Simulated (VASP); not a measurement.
**Dielectric function of CaS (Oldhamite)**

Aim: the dielectric function of CaS (Oldhamite) for independent particles, and its static limit with local fields. The cell is of the rock-salt type, one of the forms listed for this formula. The start is a cell from a database of measured crystal structures.

Method: PBE; plane waves and PAW (Ca_sv, S), in VASP 6.6.1.

The database entry behind the starting cell differs from later determinations by our own check (0.1 to 0.3 % short, probably kX units), so it need not match the best structure at ambient conditions.

## (1) Set-up

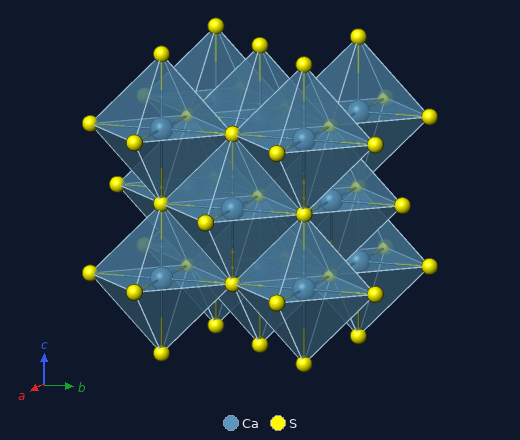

The cell as given, slightly off an axis (calcium blue, sulfur yellow). This picture shows the conventional cell, with its axes. Some periodic images of atoms are drawn too.

## (2) Ground state

The ground state comes first.

INCAR reads:

```
SYSTEM = CaS
PREC = Accurate
ENCUT = 400
EDIFF = 1E-07
NELM = 100
ISMEAR = 0
SIGMA = 0.05
LREAL = .FALSE.
ALGO = Normal
GGA = PE
NBANDS = 14
LORBIT = 11
LWAVE = .FALSE.
LCHARG = .FALSE.
KPAR = 4
```

POSCAR reads:

```
CaS
1.0
    0.0000000000      2.8430000000      2.8430000000
    2.8430000000      0.0000000000      2.8430000000
    2.8430000000      2.8430000000      0.0000000000
Ca S
1 1
Direct
    0.0000000000      0.0000000000      0.0000000000
    0.5000000000      0.5000000000      0.5000000000
```

KPOINTS reads:

```
Automatic mesh
0
Gamma
7 7 7
0 0 0
```

The projector-augmented-wave data sets are Ca_sv and S (PBE family, release 64).

On the command line:

```sh
$ mpirun -np 4 vasp_std
```

Log:

```text
[banner, memory and clock lines left out]
running    4 mpi-ranks, on    1 nodes
 distrk:  each k-point on    1 cores,    4 groups
 distr:  one band on    1 cores,    1 groups

 POSCAR found type information on POSCAR CaS
 POSCAR found :  2 types and       2 ions
 LDA part: xc-table for (Slater+PW92), standard interpolation
 POSCAR, INCAR and KPOINTS ok, starting setup
 FFT: planning ... GRIDC
 FFT: planning ... GRID_SOFT
 FFT: planning ... GRID
 WAVECAR not read
 entering main loop
       N       E                     dE             d eps       ncg     rms          rms(c)
DAV:   1     0.927931500538E+02    0.92793E+02   -0.67211E+03   560   0.887E+02
DAV:   2    -0.633449153824E+01   -0.99128E+02   -0.94694E+02   698   0.236E+02
DAV:   3    -0.103981875635E+02   -0.40637E+01   -0.40222E+01   744   0.471E+01
DAV:   4    -0.106156372968E+02   -0.21745E+00   -0.21735E+00   800   0.936E+00
DAV:   5    -0.106179713857E+02   -0.23341E-02   -0.23340E-02   724   0.112E+00    0.506E+00
DAV:   6    -0.103631213698E+02    0.25485E+00   -0.47551E-01   656   0.346E+00    0.341E+00
DAV:   7    -0.103556531322E+02    0.74682E-02   -0.11582E-01   742   0.210E+00    0.179E+00
DAV:   8    -0.103621650822E+02   -0.65120E-02   -0.19044E-02   620   0.119E+00    0.233E-01
DAV:   9    -0.103619048219E+02    0.26026E-03   -0.11567E-03   730   0.315E-01    0.828E-02
DAV:  10    -0.103621499002E+02   -0.24508E-03   -0.32356E-04   734   0.134E-01    0.263E-02
DAV:  11    -0.103621901519E+02   -0.40252E-04   -0.83433E-05   620   0.809E-02    0.225E-02
DAV:  12    -0.103621897365E+02    0.41539E-06   -0.39359E-06   770   0.137E-02    0.733E-03
DAV:  13    -0.103621895489E+02    0.18756E-06   -0.69245E-07   686   0.593E-03    0.853E-04
DAV:  14    -0.103621894667E+02    0.82230E-07   -0.18829E-08   334   0.126E-03
   1 F= -.10362189E+02 E0= -.10362189E+02  d E =-.146440E-12
```

Wall time 2.6 s (4 MPI ranks of Intel Xeon 6975P-C (Granite Rapids), shared host); peak memory 0.56 GiB; 7.8 s of CPU time.

The logs omit lines about the potential files and the build; timing stands in the text.

From OUTCAR (step 2):

```text
ion  position               nearest neighbor table
   1  0.000  0.000  0.000-   2 2.84   2 2.84   2 2.84   2 2.84   2 2.84   2 2.84
   2  0.500  0.500  0.500-   1 2.84   1 2.84   1 2.84   1 2.84   1 2.84   1 2.84

  LATTYP: Found a face centered cubic cell.
 ALAT       =     5.6860000000

 Subroutine GETGRP returns: Found 48 space group operations
 (whereof 48 operations were pure point group operations)

The static configuration has the point symmetry O_h .

 Found     20 irreducible k-points:

   k-points           NKPTS =     20   k-points in BZ     NKDIM =     20   number of bands    NBANDS=     14

   dimension x,y,z NGX =    28 NGY =   28 NGZ =   28
   dimension x,y,z NGXF=    56 NGYF=   56 NGZF=   56

   ENCUT  =  400.0 eV  29.40 Ry    5.42 a.u.   6.56  6.56  6.56*2*pi/ulx,y,z

   NELECT =      16.0000    total number of electrons

 k-points in reciprocal lattice and weights: Automatic mesh
   0.00000000  0.00000000  0.00000000       0.003
   0.14285714  0.00000000  0.00000000       0.023
   0.28571429  0.00000000  0.00000000       0.023
   0.42857143  0.00000000  0.00000000       0.023
   0.14285714  0.14285714  0.00000000       0.017
   0.28571429  0.14285714  0.00000000       0.070
   0.42857143  0.14285714  0.00000000       0.070
  -0.42857143  0.14285714  0.00000000       0.070
  -0.28571429  0.14285714  0.00000000       0.070
[...]
-0.42857143  0.42857143  0.14285714       0.070
  -0.28571429  0.42857143  0.14285714       0.070

 average (electrostatic) potential at core
       1 -45.2735       2 -86.7574

 E-fermi :   2.9933

 k-point     1 :       0.0000    0.0000    0.0000
  band No.  band energies     occupation
    ...
      4     -17.3995      2.00000
      5      -8.5793      2.00000
      6       2.7628      2.00000
      7       2.7628      2.00000
      8       2.7628      2.00000
      9       6.9258      0.00000
     10       6.9258      0.00000
     11       6.9258      0.00000
     12       6.9387      0.00000
     13       7.5253      0.00000
    ...

 k-point     2 :       0.1429    0.0000    0.0000
  band No.  band energies     occupation
    ...
      4     -17.4020      2.00000
      5      -8.4385      2.00000
      6       1.9385      2.00000
      7       2.4761      2.00000
      8       2.4761      2.00000
      9       6.9286      0.00000
     10       7.2206      0.00000
     11       7.2206      0.00000
     12       7.9003      0.00000
     13       8.0553      0.00000
    ...

 k-point     3 :       0.2857    0.0000    0.0000
  band No.  band energies     occupation
    ...
      4     -17.4077      2.00000
      5      -8.1017      2.00000
      6       0.6226      2.00000
      7       1.9678      2.00000
      8       1.9678      2.00000
      9       7.1419      0.00000
     10       7.9521      0.00000
     11       7.9521      0.00000
     12       9.2993      0.00000
     13       9.2993      0.00000
    ...

  Total        0.2777127      0.2777127      0.2777127     -0.0000000      0.0000000      0.0000000
  in kB        9.6815705      9.6815705      9.6815705     -0.0000000      0.0000000      0.0000000
  external PRESSURE =       9.6815705 kB  Pullay stress =       0.0000000 kB

  energy-cutoff  :      400.00
  volume of cell :       45.96
      direct lattice vectors                 reciprocal lattice vectors
     0.000000000  2.843000000  2.843000000    -0.175870559  0.175870559  0.175870559
     2.843000000  0.000000000  2.843000000     0.175870559 -0.175870559  0.175870559
     2.843000000  2.843000000  0.000000000     0.175870559  0.175870559 -0.175870559

 POSITION                                       TOTAL-FORCE (eV/Angst)
 -----------------------------------------------------------------------------------
      0.00000      0.00000      0.00000        -0.000000     -0.000000     -0.000000
      2.84300      2.84300      2.84300         0.000000      0.000000      0.000000
 -----------------------------------------------------------------------------------
    total drift:                                0.000000      0.000000      0.000000

  FREE ENERGIE OF THE ION-ELECTRON SYSTEM (eV)
  ---------------------------------------------------
  free  energy   TOTEN  =       -10.3621894667 eV

  energy  without entropy=      -10.3621894667  energy(sigma->0) =      -10.36218947

 total charge
# of ion       s       p       d       tot
------------------------------------------
    1        2.032   5.858   0.244   8.133
    2        1.314   2.476   0.000   3.790
--------------------------------------------------
tot          3.346   8.334   0.244  11.924

[... 3 further parts left out ...]
```

The gap is read on the k-mesh alone, so it is an upper bound where the band edges lie off the mesh.

Numbers from this step:

```yaml
free_energy_toten: -10.36 eV
fermi_energy: 2.993 eV
pressure: 0.9682 GPa
gap_on_the_k_mesh: 2.412 eV
least_direct_gap_on_the_k_mesh: 3.201 eV
```

The cell has a gap of 2.41 eV on this mesh.

## (3) Spectrum

LOPTICS sums the direct transitions; the mesh is finer and NBANDS larger than for the ground state.

INCAR, as its differences from that of step 2:

```diff
@@ -10,4 +10,3 @@
 GGA = PE
-NBANDS = 14
-LORBIT = 11
+NBANDS = 28
 LWAVE = .FALSE.
@@ -15 +14,4 @@
 KPAR = 4
+LOPTICS = .TRUE.
+NEDOS = 2000
+CSHIFT = 0.15
```

POSCAR is that of step 2.

KPOINTS reads:

```
Automatic mesh
0
Gamma
11 11 11
0 0 0
```

On the command line:

```sh
$ mpirun -np 4 vasp_std
```

Log:

```text
[... set-up lines as in an earlier step ...]
 entering main loop
       N       E                     dE             d eps       ncg     rms          rms(c)
DAV:   1     0.112054970824E+03    0.11205E+03   -0.56005E+03  3136   0.440E+02
DAV:   2    -0.614731217516E+01   -0.11820E+03   -0.11020E+03  3688   0.155E+02
DAV:   3    -0.105297719730E+02   -0.43825E+01   -0.43321E+01  3888   0.292E+01
DAV:   4    -0.106168671027E+02   -0.87095E-01   -0.86984E-01  3936   0.373E+00
DAV:   5    -0.106180637148E+02   -0.11966E-02   -0.11966E-02  3744   0.395E-01    0.505E+00
DAV:   6    -0.103632722007E+02    0.25479E+00   -0.11563E-01  3684   0.172E+00    0.329E+00
DAV:   7    -0.103560891625E+02    0.71830E-02   -0.71158E-02  4224   0.111E+00    0.186E+00
DAV:   8    -0.103626803165E+02   -0.65912E-02   -0.13214E-02  3856   0.628E-01    0.491E-01
DAV:   9    -0.103620291324E+02    0.65118E-03   -0.59944E-04  3520   0.197E-01    0.724E-02
DAV:  10    -0.103622604737E+02   -0.23134E-03   -0.14406E-04  3728   0.610E-02    0.183E-02
DAV:  11    -0.103622967825E+02   -0.36309E-04   -0.47971E-05  3840   0.295E-02    0.208E-02
DAV:  12    -0.103622978316E+02   -0.10491E-05   -0.15176E-06  3684   0.784E-03    0.220E-03
DAV:  13    -0.103622973097E+02    0.52190E-06   -0.18343E-07  3752   0.219E-03    0.213E-03
DAV:  14    -0.103622973768E+02   -0.67090E-07   -0.62576E-08  3916   0.100E-03
   1 F= -.10362297E+02 E0= -.10362297E+02  d E =-.173765E-11
 optical routines
 imaginary and real dielectric function
 recalculating local potential from charge density
 direction            1
 direction            2
 direction            3
```

Elapsed: 7.6 s, on 4 MPI ranks; peak memory 0.83 GiB; 28 s of CPU time.

From OUTCAR (step 3):

```text
The static configuration has the point symmetry O_h .

 Found     56 irreducible k-points:

   k-points           NKPTS =     56   k-points in BZ     NKDIM =     56   number of bands    NBANDS=     28

   NELECT =      16.0000    total number of electrons

 E-fermi :   2.9712

 k-point     1 :       0.0000    0.0000    0.0000
  band No.  band energies     occupation
    ...
      4     -17.3993      2.00000
      5      -8.5795      2.00000
      6       2.7625      2.00000
      7       2.7625      2.00000
      8       2.7625      2.00000
      9       6.9258      0.00000
     10       6.9258      0.00000
     11       6.9258      0.00000
     12       6.9386      0.00000
     13       7.5254      0.00000
    ...

 k-point     2 :       0.0909    0.0000    0.0000
  band No.  band energies     occupation
    ...
      4     -17.4004      2.00000
      5      -8.5208      2.00000
      6       2.3807      2.00000
      7       2.6352      2.00000
      8       2.6352      2.00000
      9       6.9217      0.00000
     10       7.0519      0.00000
     11       7.0519      0.00000
     12       7.3781      0.00000
     13       7.7471      0.00000
    ...

  Total        0.2772209      0.2772209      0.2772209      0.0000000      0.0000000     -0.0000000
  in kB        9.6644228      9.6644228      9.6644228      0.0000000      0.0000000     -0.0000000
  external PRESSURE =       9.6644228 kB  Pullay stress =       0.0000000 kB

 POSITION                                       TOTAL-FORCE (eV/Angst)
 -----------------------------------------------------------------------------------
      0.00000      0.00000      0.00000        -0.000000      0.000000      0.000000
      2.84300      2.84300      2.84300         0.000000     -0.000000     -0.000000
 -----------------------------------------------------------------------------------
    total drift:                                0.000000      0.000000      0.000000

  FREE ENERGIE OF THE ION-ELECTRON SYSTEM (eV)
  ---------------------------------------------------
  free  energy   TOTEN  =       -10.3622973768 eV

  energy  without entropy=      -10.3622973768  energy(sigma->0) =      -10.36229738

 plasma frequency squared (from intraband transitions) (eV^2)
  --------------------------------------------------------------------------------------
       0.000      -0.000      -0.000
      -0.000       0.000       0.000
      -0.000      -0.000       0.000

[... 6 parts as in an earlier step ...]

[... 6 further parts left out ...]
```

These are independent-particle spectra without excitons or local fields, and fine structure depends on the mesh and on CSHIFT.

This step gave:

```yaml
fermi_energy: 2.971 eV
pressure: 0.9664 GPa
gap_on_the_k_mesh: 2.373 eV
least_direct_gap_on_the_k_mesh: 3.174 eV
```

Absorption under the direct gap is the tail of the CSHIFT broadening, and fine structure depends on the mesh. Imaginary dielectric function, xx against photon energy; read off at these points:

| photon energy (eV) | imaginary dielectric function, xx |
| --- | --- |
| 0.0 | 0 |
| 1.0 | 0.0456 |
| 2.0 | 0.129 |
| 3.0 | 0.696 |
| 4.0 | 4.39 |
| 5.0 | 6.41 |
| 5.3 | 6.77 |
| 6.0 | 7.84 |
| 6.6 | 7.70 |
| 7.0 | 6.39 |
| 7.4 | 6.91 |
| 8.0 | 5.24 |
| 9.0 | 2.94 |
| 10.0 | 1.62 |
| 11.0 | 1.75 |
| 11.5 | 2.31 |
| 12.0 | 2.30 |
| 13.0 | 1.09 |
| 14.0 | 0.945 |
| 15.0 | 0.644 |
| 16.0 | 0.535 |
| 17.0 | 0.602 |
| 18.0 | 0.214 |
| 19.0 | 0.185 |
| 20.0 | 0.147 |
| 21.0 | 0.127 |
| 22.0 | 0.105 |
| 23.0 | 0.253 |
| 24.0 | 0.548 |

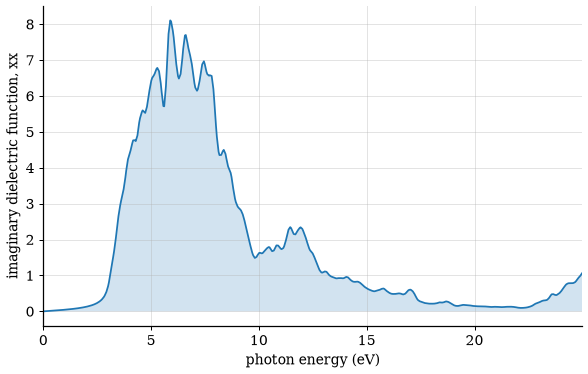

Imaginary dielectric function, xx, plotted against photon energy.

Real dielectric function, xx against photon energy:

```
photon energy (eV)  real dielectric function, xx
               0.0                          5.47
               2.5                          6.73
               5.0                          6.07
               7.5                        0.0295
              10.0                        -0.443
              12.5                        -0.789
              15.0                        -0.114
              17.5                         0.183
              20.0                         0.687
              22.5                          1.24
```

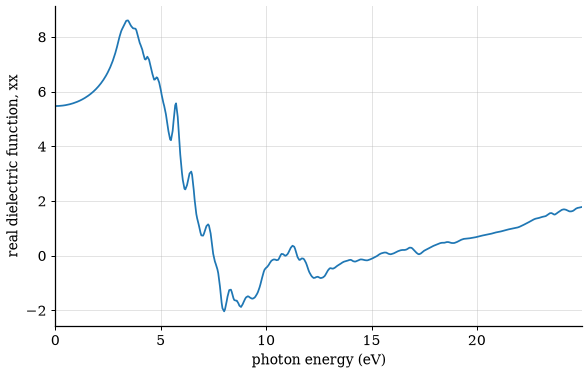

Real dielectric function, xx, plotted against photon energy.

(Part 1 of 2 ends here.)

[Lines on the potential files, build, host, timing and source positions are cut from VASP's logs without a mark.]

[Logs are printed without paths, hosts, clocks, repeated set-up lines and the standing remarks that a program may print on its own settings, such as how far it seeks lower states.]

[Hosts, paths, dates, database ids (printed as entryN), source tags and the programs' standing remarks are cut or masked in the printed files.]
